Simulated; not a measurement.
# GeP2H (quartet): PBE, r2SCAN, PBE0, B3LYP over vertical spin and charge gaps and displaced geometries, cc-pVDZ, part 2 of 3

Gaussian basis; cc-pVDZ, all electrons in the functionals.

## Step 13: r2SCAN, charge 1, quintet

in.yaml

```yaml
crystal:
  periodic: [false, false, false]
  atoms:
    - {symbol: Ge, position_ang: [0.000000, -0.153216, 1.323318]}
    - {symbol: P, position_ang: [0.000000, 0.855685, -0.731683]}
    - {symbol: P, position_ang: [0.000000, -0.512012, -2.264712]}
    - {symbol: H, position_ang: [0.000000, 0.480978, -3.290095]}
basis:
  gaussian: {orbitals: cc-pVDZ}
total_charge: 1
magnetization: {spin_polarized: true, initial_magnetization: 4}
hamiltonian: {xc: {name: r2SCAN}}
output: {forces: true}
```

The run is started by

```sh
$ dft run in.yaml --threads 1 --pin off --events-out ev --progress --plain --max-ram 2393MiB
```

The log of the run:

```text
Functional definition: r2SCAN
  name "r2SCAN"
  cite "Furness, Kaplan, Ning, Perdew & Sun, J. Phys. Chem. Lett. 11, 8208 (2020) doi:10.1021/acs.jpclett.0c02405"
  cite "Furness, Kaplan, Ning, Perdew & Sun, J. Phys. Chem. Lett. 11, 9248 (2020) doi:10.1021/acs.jpclett.0c03077"
  parent r2scan
  parameter k0 = 0.174
  parameter k1 = 0.065
  parameter a1 = 4.9479
  exchange = r2scan_x(k0 = k0, k1 = k1, a1 = a1)
  correlation = r2scan_c
758 factors; integrals over basis functions are off by at most 1.2e-3 eV
mean field evaluation 1: about -75092.6449 eV, gradient 2.3e1 eV
mean field evaluation 2: about -75057.4370 eV, gradient 6.1e1 eV
mean field evaluation 4: about -75096.3222 eV, gradient 1.1e1 eV
mean field evaluation 8: about -75097.5951 eV, gradient 2.7e-1 eV
mean field evaluation 16: about -75097.5960 eV, gradient 4.0e-4 eV
mean field evaluation 32: about -75097.2983 eV, gradient 2.4e-4 eV
mean field evaluation 64: about -75097.3304 eV, gradient 4.4e0 eV
mean field -75097.59603984 eV, -2759.7857514854 hartree, gradient 7.3e-6 eV, S^2 6.012741; 11 other end points of the search recorded, 0 dependent functions left out
the calculation of the forces begins
reference -75097.59605051 eV, -2759.7857518774 hartree; 33, 29 occupied and 35, 39 virtual orbitals, 758 factors
Total energy: -75097.59605051 eV, -2759.7857518774 hartree
Atom 0 at     0.000000    -0.153216     1.323318 Å, force    -0.000000    -0.526438     1.292041 eV/Å
Atom 1 at     0.000000     0.855685    -0.731683 Å, force     0.000000     2.672629     1.472795 eV/Å
Atom 2 at     0.000000    -0.512012    -2.264712 Å, force    -0.000000    -2.197272    -2.440613 eV/Å
Atom 3 at     0.000000     0.480978    -3.290095 Å, force    -0.000000     0.051081    -0.324223 eV/Å
Dipole moment:    -0.000000     0.146400    -0.494013 e Å
```

Run time: 46 s. Hardware: 1 thread of Arm Neoverse V1, shared host.

From the report: ⟨S²⟩ of the determinant 6.013 (pure quintet: 6.00).

From charge 0, quartet: +914.7 kJ/mol.

## Step 14: r2SCAN, displaced geometry v1

in.yaml

```yaml
crystal:
  periodic: [false, false, false]
  atoms:
    - {symbol: Ge, position_ang: [-0.010162, -0.159243, 1.338326]}
    - {symbol: P, position_ang: [-0.010995, 0.833515, -0.727828]}
    - {symbol: P, position_ang: [0.036969, -0.474872, -2.303471]}
    - {symbol: H, position_ang: [-0.065808, 0.455304, -3.299051]}
basis:
  gaussian: {orbitals: cc-pVDZ}
magnetization: {spin_polarized: true, initial_magnetization: 3}
hamiltonian: {xc: {name: r2SCAN}}
```

Launched as before.

The log of the run, shortened:

```text
Functional definition: r2SCAN
  name "r2SCAN"
  cite "Furness, Kaplan, Ning, Perdew & Sun, J. Phys. Chem. Lett. 11, 8208 (2020) doi:10.1021/acs.jpclett.0c02405"
  cite "Furness, Kaplan, Ning, Perdew & Sun, J. Phys. Chem. Lett. 11, 9248 (2020) doi:10.1021/acs.jpclett.0c03077"
  parent r2scan
[...]
758 factors; integrals over basis functions are off by at most 1.1e-3 eV
[...]
mean field -75107.01403917 eV, -2760.1318565769 hartree, gradient 8.3e-5 eV, S^2 3.774740; 5 other end points of the search recorded, 0 dependent functions left out
reference -75107.01404910 eV, -2760.1318569419 hartree; 33, 30 occupied and 35, 38 virtual orbitals, 758 factors
Total energy: -75107.01404910 eV, -2760.1318569419 hartree
```

Run time: 12 s. Hardware: 1 thread of Arm Neoverse V1, shared host.

From the report: ⟨S²⟩ of the determinant 3.775 (pure quartet: 3.75).

From charge 0, quartet: +6.0 kJ/mol.

## Step 15: r2SCAN, displaced geometry v2

in.yaml

```yaml
crystal:
  periodic: [false, false, false]
  atoms:
    - {symbol: Ge, position_ang: [0.057860, -0.149046, 1.319729]}
    - {symbol: P, position_ang: [-0.107014, 0.868229, -0.723678]}
    - {symbol: P, position_ang: [-0.030394, -0.531892, -2.264887]}
    - {symbol: H, position_ang: [0.052715, 0.405829, -3.272056]}
basis:
  gaussian: {orbitals: cc-pVDZ}
magnetization: {spin_polarized: true, initial_magnetization: 3}
hamiltonian: {xc: {name: r2SCAN}}
```

Launched as before.

The log of the run, shortened:

```text
Functional definition: r2SCAN
  name "r2SCAN"
  cite "Furness, Kaplan, Ning, Perdew & Sun, J. Phys. Chem. Lett. 11, 8208 (2020) doi:10.1021/acs.jpclett.0c02405"
  cite "Furness, Kaplan, Ning, Perdew & Sun, J. Phys. Chem. Lett. 11, 9248 (2020) doi:10.1021/acs.jpclett.0c03077"
  parent r2scan
[...]
758 factors; integrals over basis functions are off by at most 1.1e-3 eV
[...]
mean field -75107.03820423 eV, -2760.1327446265 hartree, gradient 2.5e-5 eV, S^2 3.777204; 5 other end points of the search recorded, 0 dependent functions left out
reference -75107.03821417 eV, -2760.1327449919 hartree; 33, 30 occupied and 35, 38 virtual orbitals, 758 factors
Total energy: -75107.03821417 eV, -2760.1327449919 hartree
```

Run time: 14 s. Hardware: 1 thread of Arm Neoverse V1, shared host.

From the report: ⟨S²⟩ of the determinant 3.777 (pure quartet: 3.75).

From charge 0, quartet: +3.6 kJ/mol.

## Step 16: PBE0, charge 0, quartet

in.yaml

```yaml
crystal:
  periodic: [false, false, false]
  atoms:
    - {symbol: Ge, position_ang: [0.000000, -0.153216, 1.323318]}
    - {symbol: P, position_ang: [0.000000, 0.855685, -0.731683]}
    - {symbol: P, position_ang: [0.000000, -0.512012, -2.264712]}
    - {symbol: H, position_ang: [0.000000, 0.480978, -3.290095]}
basis:
  gaussian: {orbitals: cc-pVDZ}
magnetization: {spin_polarized: true, initial_magnetization: 3}
hamiltonian: {xc: {name: PBE0}}
output: {orbitals: {seedname: orbitals}}
```

Launched as before.

The log of the run, shortened:

```text
Functional definition: PBE0
  name "PBE0"
  cite "Adamo & Barone, J. Chem. Phys. 110, 6158 (1999) doi:10.1063/1.478522"
  cite "Perdew, Burke & Ernzerhof, Phys. Rev. Lett. 77, 3865 (1996) doi:10.1103/PhysRevLett.77.3865"
  parent pbe
[...]
758 factors; integrals over basis functions are off by at most 1.2e-3 eV
[...]
mean field -75094.58288975 eV, -2759.6750202619 hartree, gradient 1.7e-5 eV, S^2 3.779344; 4 other end points of the search recorded, 0 dependent functions left out
reference -75094.58291405 eV, -2759.6750211548 hartree; 33, 30 occupied and 35, 38 virtual orbitals, 758 factors
Total energy: -75094.58291405 eV, -2759.6750211548 hartree
```

Wall time 7.5 s (1 thread of Arm Neoverse V1, shared host).

From the report: ⟨S²⟩ of the determinant 3.779 (pure quartet: 3.75).

## Step 17: PBE0, charge 0, doublet

in.yaml, as its differences from that of step 16:

```diff
@@ -9,4 +9,4 @@
   gaussian: {orbitals: cc-pVDZ}
-magnetization: {spin_polarized: true, initial_magnetization: 3}
+magnetization: {spin_polarized: true, initial_magnetization: 1}
 hamiltonian: {xc: {name: PBE0}}
-output: {orbitals: {seedname: orbitals}}
+output: {forces: true, orbitals: {seedname: orbitals}}
```

The command is unchanged.

The log of the run:

```text
Functional definition: PBE0
  name "PBE0"
  cite "Adamo & Barone, J. Chem. Phys. 110, 6158 (1999) doi:10.1063/1.478522"
  cite "Perdew, Burke & Ernzerhof, Phys. Rev. Lett. 77, 3865 (1996) doi:10.1103/PhysRevLett.77.3865"
  parent pbe
  parameter a = 0.25
  parameter kappa = 0.804
  parameter beta = 0.06672455060314922
  exchange = (1 - a)*pbe_x(kappa = kappa, mu = beta*pi^2/3) + a*exact_x
  correlation = pbe_c(beta = beta)
758 factors; integrals over basis functions are off by at most 1.2e-3 eV
mean field evaluation 1: about -75093.3642 eV, gradient 1.5e1 eV
mean field evaluation 2: about -75065.3283 eV, gradient 5.6e1 eV
mean field evaluation 4: about -75095.5562 eV, gradient 2.4e0 eV
mean field evaluation 8: about -75095.7085 eV, gradient 1.8e-1 eV
mean field evaluation 16: about -75095.7102 eV, gradient 6.7e-3 eV
mean field evaluation 32: about -75095.7102 eV, gradient 1.3e-5 eV
mean field -75095.71022987 eV, -2759.7164492469 hartree, gradient 1.3e-5 eV, S^2 0.811828; 3 other end points of the search recorded, 0 dependent functions left out
the calculation of the forces begins
reference -75095.71025305 eV, -2759.7164500990 hartree; 32, 31 occupied and 36, 37 virtual orbitals, 758 factors
Total energy: -75095.71025305 eV, -2759.7164500990 hartree
Atom 0 at     0.000000    -0.153216     1.323318 Å, force     0.000000     0.399996    -0.850775 eV/Å
Atom 1 at     0.000000     0.855685    -0.731683 Å, force     0.000000     0.140317     1.406497 eV/Å
Atom 2 at     0.000000    -0.512012    -2.264712 Å, force    -0.000000    -0.764296    -0.356557 eV/Å
Atom 3 at     0.000000     0.480978    -3.290095 Å, force    -0.000000     0.223984    -0.199165 eV/Å
Dipole moment:     0.000000    -0.080448     0.231201 e Å
```

Wall time 9.5 s (1 thread of Arm Neoverse V1, shared host).

From the report: ⟨S²⟩ of the determinant 0.812 (pure doublet: 0.75).

From charge 0, quartet: -108.8 kJ/mol.

## Step 18: PBE0, charge 0, sextet

in.yaml, as its differences from that of step 17:

```diff
@@ -9,4 +9,4 @@
   gaussian: {orbitals: cc-pVDZ}
-magnetization: {spin_polarized: true, initial_magnetization: 1}
+magnetization: {spin_polarized: true, initial_magnetization: 5}
 hamiltonian: {xc: {name: PBE0}}
-output: {forces: true, orbitals: {seedname: orbitals}}
+output: {orbitals: {seedname: orbitals}}
```

Same command.

The log of the run, shortened:

```text
Functional definition: PBE0
  name "PBE0"
  cite "Adamo & Barone, J. Chem. Phys. 110, 6158 (1999) doi:10.1063/1.478522"
  cite "Perdew, Burke & Ernzerhof, Phys. Rev. Lett. 77, 3865 (1996) doi:10.1103/PhysRevLett.77.3865"
  parent pbe
[...]
758 factors; integrals over basis functions are off by at most 1.2e-3 eV
[...]
mean field -75091.63181882 eV, -2759.5665704056 hartree, gradient 1.2e-5 eV, S^2 8.761101; 1 other end points of the search recorded, 0 dependent functions left out
reference -75091.63184408 eV, -2759.5665713338 hartree; 34, 29 occupied and 34, 39 virtual orbitals, 758 factors
Total energy: -75091.63184408 eV, -2759.5665713338 hartree
```

Run time: 8 s. Hardware: 1 thread of Arm Neoverse V1, shared host.

From the report: ⟨S²⟩ of the determinant 8.761 (pure sextet: 8.75).

From charge 0, quartet: +284.7 kJ/mol.

## Step 19: PBE0, charge 1, triplet

in.yaml, as its differences from that of step 18:

```diff
@@ -9,3 +9,4 @@
   gaussian: {orbitals: cc-pVDZ}
-magnetization: {spin_polarized: true, initial_magnetization: 5}
+total_charge: 1
+magnetization: {spin_polarized: true, initial_magnetization: 2}
 hamiltonian: {xc: {name: PBE0}}
```

The command is unchanged.

The log of the run, shortened:

```text
Functional definition: PBE0
  name "PBE0"
  cite "Adamo & Barone, J. Chem. Phys. 110, 6158 (1999) doi:10.1063/1.478522"
  cite "Perdew, Burke & Ernzerhof, Phys. Rev. Lett. 77, 3865 (1996) doi:10.1103/PhysRevLett.77.3865"
  parent pbe
[...]
758 factors; integrals over basis functions are off by at most 1.2e-3 eV
[...]
mean field -75087.40446527 eV, -2759.4112180279 hartree, gradient 3.2e-5 eV, S^2 2.054478; 4 other end points of the search recorded, 0 dependent functions left out
reference -75087.40448940 eV, -2759.4112189147 hartree; 32, 30 occupied and 36, 38 virtual orbitals, 758 factors
Total energy: -75087.40448940 eV, -2759.4112189147 hartree
```

Wall time 8 s (1 thread of Arm Neoverse V1, shared host).

From the report: ⟨S²⟩ of the determinant 2.054 (pure triplet: 2.00).

From charge 0, quartet: +692.6 kJ/mol.

Orbitals, density, ELF and potential are computed afterwards from the orbital file.

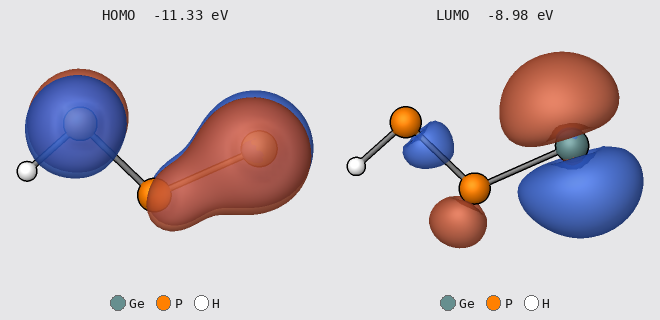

PBE0/cc-pVDZ orbitals (alpha spin) near the gap, drawn at the value that encloses 70 % of each; the two colours are the two signs.

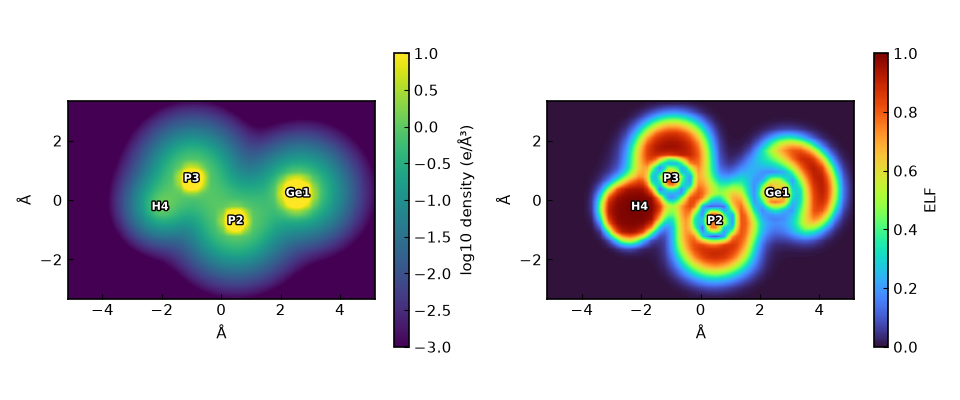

Density (left) and ELF (right) in a plane through or near 4 of the atoms.

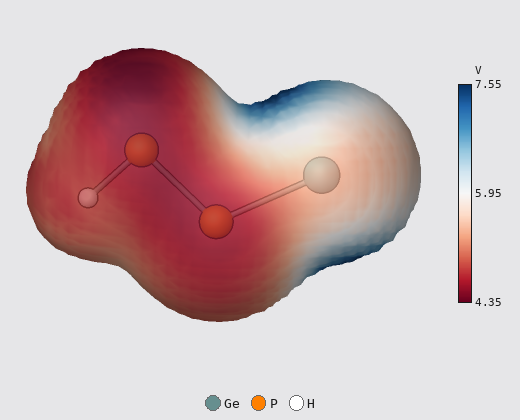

The potential that a unit positive charge feels on the 0.002 e/bohr³ surface, from 4.35 V near P3 to 7.55 V near Ge1.

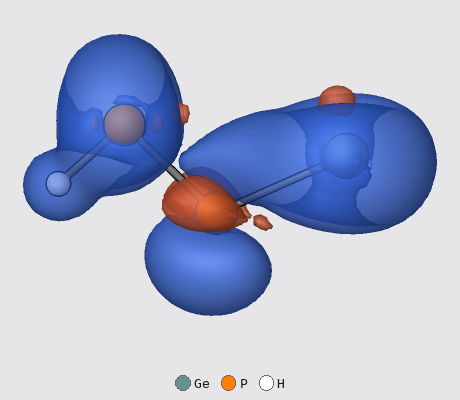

Spin density at ±0.02 e/Å³ (alpha excess blue, beta excess red).

## Step 20: PBE0, charge 1, quintet

in.yaml, as its differences from that of step 19:

```diff
@@ -10,4 +10,4 @@
 total_charge: 1
-magnetization: {spin_polarized: true, initial_magnetization: 2}
+magnetization: {spin_polarized: true, initial_magnetization: 4}
 hamiltonian: {xc: {name: PBE0}}
-output: {orbitals: {seedname: orbitals}}
+output: {forces: true, orbitals: {seedname: orbitals}}
```

Launched as before.

The log of the run:

```text
Functional definition: PBE0
  name "PBE0"
  cite "Adamo & Barone, J. Chem. Phys. 110, 6158 (1999) doi:10.1063/1.478522"
  cite "Perdew, Burke & Ernzerhof, Phys. Rev. Lett. 77, 3865 (1996) doi:10.1103/PhysRevLett.77.3865"
  parent pbe
  parameter a = 0.25
  parameter kappa = 0.804
  parameter beta = 0.06672455060314922
  exchange = (1 - a)*pbe_x(kappa = kappa, mu = beta*pi^2/3) + a*exact_x
  correlation = pbe_c(beta = beta)
758 factors; integrals over basis functions are off by at most 1.2e-3 eV
mean field evaluation 1: about -75080.8326 eV, gradient 2.1e1 eV
mean field evaluation 2: about -75062.7416 eV, gradient 4.7e1 eV
mean field evaluation 4: about -75084.5467 eV, gradient 4.8e0 eV
mean field evaluation 8: about -75084.8392 eV, gradient 5.9e-1 eV
mean field evaluation 16: about -75084.8455 eV, gradient 9.4e-3 eV
mean field evaluation 32: about -75085.2405 eV, gradient 3.1e-5 eV
mean field evaluation 64: about -75084.1804 eV, gradient 4.1e0 eV
mean field -75085.24046264 eV, -2759.3316923979 hartree, gradient 6.3e-6 eV, S^2 6.009268; 6 other end points of the search recorded, 0 dependent functions left out
the calculation of the forces begins
reference -75085.24048824 eV, -2759.3316933389 hartree; 33, 29 occupied and 35, 39 virtual orbitals, 758 factors
Total energy: -75085.24048824 eV, -2759.3316933389 hartree
Atom 0 at     0.000000    -0.153216     1.323318 Å, force     0.000000    -0.586568     1.409835 eV/Å
Atom 1 at     0.000000     0.855685    -0.731683 Å, force     0.000000     2.746436     1.321778 eV/Å
Atom 2 at     0.000000    -0.512012    -2.264712 Å, force     0.000000    -2.234969    -2.444704 eV/Å
Atom 3 at     0.000000     0.480978    -3.290095 Å, force    -0.000000     0.075100    -0.286909 eV/Å
Dipole moment:    -0.000000     0.151799    -0.432370 e Å
```

It took 18 s on 1 thread of Arm Neoverse V1, shared host.

From the report: ⟨S²⟩ of the determinant 6.009 (pure quintet: 6.00).

From charge 0, quartet: +901.4 kJ/mol.

## Step 21: PBE0, displaced geometry v1

in.yaml

```yaml
crystal:
  periodic: [false, false, false]
  atoms:
    - {symbol: Ge, position_ang: [-0.010162, -0.159243, 1.338326]}
    - {symbol: P, position_ang: [-0.010995, 0.833515, -0.727828]}
    - {symbol: P, position_ang: [0.036969, -0.474872, -2.303471]}
    - {symbol: H, position_ang: [-0.065808, 0.455304, -3.299051]}
basis:
  gaussian: {orbitals: cc-pVDZ}
magnetization: {spin_polarized: true, initial_magnetization: 3}
hamiltonian: {xc: {name: PBE0}}
output: {orbitals: {seedname: orbitals}}
```

Same command.

The log of the run, shortened:

```text
Functional definition: PBE0
  name "PBE0"
  cite "Adamo & Barone, J. Chem. Phys. 110, 6158 (1999) doi:10.1063/1.478522"
  cite "Perdew, Burke & Ernzerhof, Phys. Rev. Lett. 77, 3865 (1996) doi:10.1103/PhysRevLett.77.3865"
  parent pbe
[...]
758 factors; integrals over basis functions are off by at most 1.1e-3 eV
[...]
mean field -75094.51866176 eV, -2759.6726599269 hartree, gradient 3.4e-5 eV, S^2 3.777744; 4 other end points of the search recorded, 0 dependent functions left out
reference -75094.51868595 eV, -2759.6726608156 hartree; 33, 30 occupied and 35, 38 virtual orbitals, 758 factors
Total energy: -75094.51868595 eV, -2759.6726608156 hartree
```

Wall time 8 s (1 thread of Arm Neoverse V1, shared host).

From the report: ⟨S²⟩ of the determinant 3.778 (pure quartet: 3.75).

From charge 0, quartet: +6.2 kJ/mol.

(Continued in part 3 of 3.)
